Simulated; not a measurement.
# NiH2S2 (model structure): convergence and level of theory in optics, part 2 of 2

Settings are changed, step by step, from a base run on NiH2S2 (model structure). The cell was made here by substitution or stacking, whether or not such a phase is known.

DFT, PBE, plane-wave PAW, default files, scalar-relativistic, independent-particle optical response without local fields.

So far. Step 5 (Line width, 0.03 eV): The static polarisability hardly moves (3.096 to 3.093 Å), the least direct gap stays at 1.50 eV, the onset stays at 1.50 eV and the strongest peak goes from 6.97 to 6.89 eV, at about the same cost. Step 6 (Functional PBEsol): The static polarisability goes from 3.10 to 3.35 Å, the least direct gap goes from 1.50 to 1.34 eV, the onset goes from 1.50 to 1.34 eV and the strongest peak goes from 6.97 to 6.91 eV, at about the same cost.

**7. Open boundary along the normal**

Images of the sheet along the normal can still act on each other, so their distance or their coupling is changed.

This step: DFT, PBE, plane-wave PAW, default files, scalar-relativistic, independent-particle optical response without local fields.

input.yaml

```yaml
crystal:
  lattice:
    - [3.6851582816, 0.0117883687, 0.0]
    - [1.8307653693, 3.1982540063, 0.0]
    - [0.0, 0.0, 19.98]
  atoms:
    - { symbol: Ni, position: [0.331727042, 0.331727042, 0.5], spin: 1.0 }
    - { symbol: S, position: [0.6650673517, 0.6650673517, 0.4433641129] }
    - { symbol: S, position: [-0.0016132677, -0.0016132677, 0.5566358871] }
    - { symbol: H, position: [0.6648541562, 0.6648541562, 0.3753281653] }
    - { symbol: H, position: [0.9985999278, 0.9985999278, 0.6246718347] }
  periodic: [true, true, false]
magnetization:
  spin_polarized: true
kpoints:
  mp_grid: { grid: [8, 8, 1] }
scf:
  occupations: { method: gaussian, width: 0.02 }
hamiltonian:
  xc: pbe
  pseudopotentials: { kind: paw }
output:
  optics:
    e_range: [0, 12]
    de: 0.05
    sigma: 0.15
    nscf_kmesh: { grid: [12, 12, 1] }
    bands: { spectra_wanted_up_to: 12 }
```

Started as:

```console
$ dft run input.yaml --threads 4 --pin off --max-ram 8192MiB --backend cpu --events-out ev --progress --plain --runs-dir out
```

Numbers of over 12 decimals in the logs are rounded to 6 here.

Log:

```text
[...]
Crystal: 5 atoms, lattice volume = 397.214 Å³
Basis set: ecut = 420 eV, 7749 PW (Γ)
Bands: 22, of which v1, the nominal top of the filled ones, is band 16 counted from 1 (15 counted from 0)
[...]
k-points: 21 of 64
[...]
SCF 1 converged in 14 iterations: F = -7676.012661 eV  dr2 = 1.63e-12
[...]
SCF converged after 14 iterations
Magnetization: 2.0000 μB (17.0000 up, 15.0000 down)
[...]
Free energy (F): -7676.012661 eV
[...]
Fermi energy:    -3.308324 eV
[...]
(head of the table of spectra)
# eps_inf(xx yy zz) = 2.152463 2.152839 1.844065
# eps_inf_bands = all
# eps_inf_summed_bands(xx yy zz) = 2.137995 2.138370 1.830516
# eps_inf_completed(xx yy zz) = 2.152463 2.152839 1.844065
# k_sum = mesh_cells
# eps2_relative_error = 0.0007
# eps_inf_relative_error = 0.0042
# f_sum_n_eff(xx yy zz) = 15.182358 15.181926 15.655173 of n_electrons = 32.000000
# f_sum_n_eff_momentum_only(xx yy zz) = 16.709504 16.708866 17.526645
# n_bands = 73
# n_bands_set_by = photon_energy
# valid_up_to_ev = 16.823123
# evaluated_top_ev = 124.450000
# all_electron_strengths = true
# band_completion = completed
# lanczos_steps = 8
# wanted_up_to_ev = 12.000000
# change_inside_cells = 0.0003 (estimated)
```

Run time: 68 s. Hardware: 4 threads of Intel Xeon Platinum 8488C (Sapphire Rapids), shared host; peak memory 2.6 GiB.

Read-outs, printed or worked out from the files:

```
magnetization                                         : 2 μB
absolute magnetization                                : 2.080 μB
site moments                                          : 1.325, 0.06073, 0.06073, 0.006052, 0.006052 μB
static polarisability along x                         : 3.096 Å
onset (0.5 % absorbance, or the direct gap if higher) : 1.498 eV
strongest absorbance peak                             : 6.978 eV
peak absorbance                                       : 15.01 %
least direct gap on the mesh                          : 1.498 eV
bands summed                                          : 73
spectra valid up to                                   : 16.82 eV
electrons in the f-sum                                : 15.18
```

The runs together. The absorbance of the free sheet by photon energy; read off at these points:

| photon energy (eV) | base run (%) | open boundary along the normal (%) |
| --- | --- | --- |
| 1.00 | 0 | 0 |
| 1.50 | 1.10 | 1.10 |
| 2.00 | 2.16 | 2.16 |
| 2.25 | 3.69 | 3.69 |
| 2.50 | 2.34 | 2.35 |
| 3.00 | 4.61 | 4.62 |
| 3.20 | 9.30 | 9.31 |
| 3.50 | 7.00 | 6.97 |
| 4.00 | 5.19 | 5.22 |
| 4.50 | 4.21 | 4.28 |
| 5.00 | 1.89 | 1.72 |
| 5.50 | 2.86 | 2.97 |
| 6.00 | 5.36 | 5.47 |
| 6.50 | 11.1 | 11.2 |
| 7.00 | 15.0 | 15.0 |
| 7.50 | 12.1 | 12.4 |
| 8.00 | 12.0 | 11.5 |
| 8.50 | 8.83 | 9.05 |
| 9.00 | 7.91 | 8.19 |
| 9.50 | 11.4 | 11.1 |
| 10.00 | 9.96 | 10.2 |
| 10.50 | 11.1 | 11.0 |
| 10.65 | 12.0 | 12.0 |
| 11.00 | 10.0 | 10.1 |
| 11.50 | 8.33 | 8.33 |
| 12.00 | 6.91 | 7.13 |

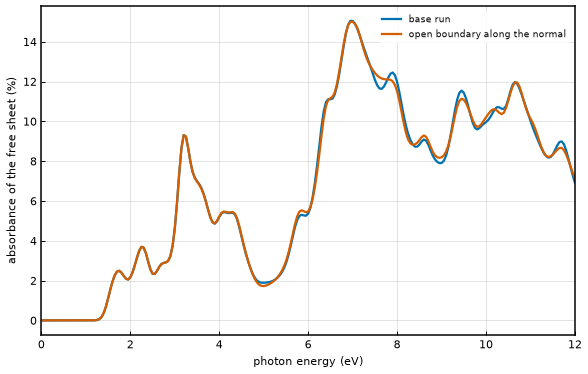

Absorbance of the free sheet, plotted against photon energy.

The static polarisability stays at 3.10 Å, the least direct gap stays at 1.50 eV, the onset stays at 1.50 eV and the strongest peak hardly moves (6.973 to 6.978 eV), at 1.9 times the base run's time.

**8. Functional LDA**

The cell stays as it is, so only the potential changes with the functional.

This step: DFT, LDA, plane-wave PAW, default files, scalar-relativistic, independent-particle optical response without local fields.

Changes to input.yaml since step 7:

```diff
@@ -11,3 +11,2 @@
     - { symbol: H, position: [0.9985999278, 0.9985999278, 0.6246718347] }
-  periodic: [true, true, false]
 magnetization:
@@ -19,3 +18,3 @@
 hamiltonian:
-  xc: pbe
+  xc: lda
   pseudopotentials: { kind: paw }
```

Log:

```text
[...]
Crystal: 5 atoms, lattice volume = 235.055 Å³
Basis set: ecut = 420 eV, 4603 PW (Γ)
Bands: 22, of which v1, the nominal top of the filled ones, is band 16 counted from 1 (15 counted from 0)
[...]
k-points: 21 of 64
[...]
SCF 1 converged in 20 iterations: F = -7543.788664 eV  dr2 = 1.70e-12
[...]
SCF converged after 20 iterations
Magnetization: 1.2813 μB (16.6406 up, 15.3594 down)
[...]
Free energy (F): -7543.788664 eV
[...]
Fermi energy:    -0.768467 eV
[...]
(head of the table of spectra)
# intraband_term = drude
# n_periodic_directions = 2
# eps1_interband_at_0(xx yy zz xy xz yz) = 8.395006 8.396894 2.736608 -0.001662 0.000139 0.000081
# eps1_interband_at_0_completed(xx yy zz) = 8.420542 8.422433 2.760972
# k_sum = mesh_cells
# eps2_relative_error = 0.0002
# drude_weight_relative_error = 0.0069
# eps1_interband_at_0_relative_error = 0.0037
# f_sum_interband_n_eff(xx yy zz) = 14.483278 14.482446 15.491080
# f_sum_interband_n_eff_momentum_only(xx yy zz) = 16.144048 16.142232 17.477877
# fermi_ev = -0.731038
# fermi_mp_grid = 12 12 1
# fermi_mp_shift = 0 0 0
# occupation_method = gaussian
# smearing_width_ev = 2e-2
# drude_damping_ev = 0e0
# drude_plasma_energy_squared_ev2(xx yy zz xy xz yz) = 3.486226 3.487459 0.000000 -0.001085 0.000000 0.000000
# drude_plasma_energy_ev(xx yy zz) = 1.867144 1.867474 0.000000
# f_sum_intraband_n_eff(xx yy zz) = 0.594305 0.594515 0.000000
# f_sum_n_eff(xx yy zz) = 15.077584 15.076961 15.491080 of n_electrons = 32.000000
```

Elapsed: 49 s, on 4 threads; peak memory 2.2 GiB.

This step gave:

```
magnetization                                       : 1.281 μB
absolute magnetization                              : 1.313 μB
site moments                                        : 0.8729, 0.03546, 0.03546, 0.004128, 0.004128 μB
strongest absorbance peak                           : 6.915 eV
peak absorbance                                     : 13.99 %
bands summed                                        : 56
spectra valid up to                                 : 16.17 eV
program's estimate of the k-sum error in Im epsilon : 0.02 %
electrons in the f-sum                              : 15.08
```

The runs together. Absorbance of the free sheet against photon energy; read off at these points:

| photon energy (eV) | base run (%) | functional LDA (%) |
| --- | --- | --- |
| 0.0 | 0 | - |
| 1.0 | 0 | 0.321 |
| 2.0 | 2.16 | 2.95 |
| 2.2 | 3.50 | 1.47 |
| 3.0 | 4.61 | 5.82 |
| 3.2 | 9.30 | 5.97 |
| 4.0 | 5.19 | 4.68 |
| 5.0 | 1.89 | 2.85 |
| 6.0 | 5.36 | 4.82 |
| 7.0 | 15.0 | 13.7 |
| 8.0 | 12.0 | 11.2 |
| 9.0 | 7.91 | 8.24 |
| 9.4 | 11.4 | 10.7 |
| 10.0 | 9.96 | 10.8 |
| 10.2 | 10.6 | 11.5 |
| 10.6 | 11.8 | 11.1 |
| 11.0 | 10.0 | 9.74 |
| 12.0 | 6.91 | 6.11 |

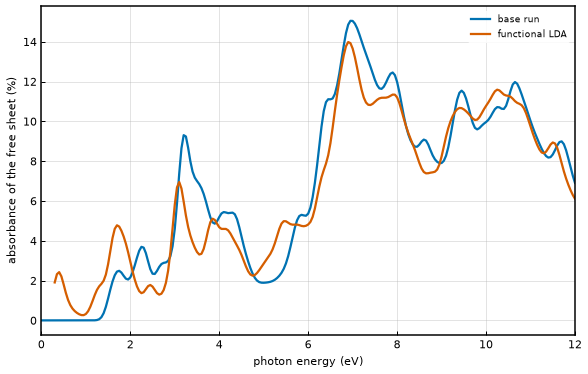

Absorbance of the free sheet against photon energy.

The strongest peak goes from 6.97 to 6.91 eV, at 1.4 times the base run's time.

**9. Runs side by side**

Times are for 4 threads of Intel Xeon Platinum 8488C (Sapphire Rapids), shared host. The runs compared:

| no. | run | strongest absorbance peak (eV) | time | memory (GiB) |
| --- | --- | --- | --- | --- |
| 1 | spectrum | 6.973 | 36 s | 1.7 |
| 2 | functional r2SCAN | 7.604 | 77 s | 2.2 |
| 3 | line width, 0.03 eV | 6.895 | 39 s | 1.7 |
| 4 | functional PBEsol | 6.911 | 34 s | 1.6 |
| 5 | open boundary along the normal | 6.978 | 68 s | 2.6 |
| 6 | functional LDA | 6.915 | 49 s | 2.2 |

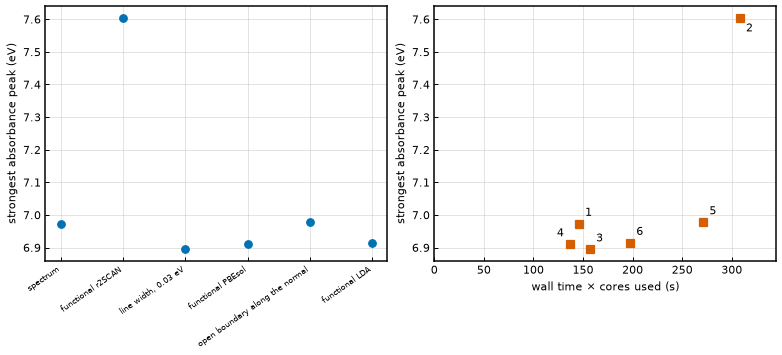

The series as plots; the last panel sets the first result against cost, with the runs numbered as in the table.

**10. Results**

```json
{"static polarisability along x": "3.10 Å", "onset (0.5 % absorbance, or the direct gap if higher)": "1.50 eV", "strongest absorbance peak": "6.97 eV", "peak absorbance": "15.1 %"}
```

In words: The static polarisability moves most in “functional r2SCAN” (-29 %) and “functional PBEsol” (+8 %). It changes by under 1 % in “line width, 0.03 eV” and “open boundary along the normal”. Lines 0.15 eV wide carry a tail of absorption under the direct gap, past the threshold already at 1.42 eV. Excitons and phonon-assisted transitions are missing, and so are local fields; PBE gaps are as a rule too small, which pulls the onset down and the polarisability up. In the base run ε includes the program's bounded estimate of what the bands above those summed add. The magnetic state comes from one start and need not be the lowest. In the base run the cell is 20.0 Å high, and the in-plane polarisability is (ε − 1) times that height over 4π; a run in another cell uses its own height.

[Logs are printed without paths, hosts, clocks, repeated set-up lines and the standing remarks that a program may print on its own settings, such as how far it seeks lower states.]

[Hosts, paths, dates, database ids (printed as entryN), source tags and the programs' standing remarks are cut or masked in the printed files.]
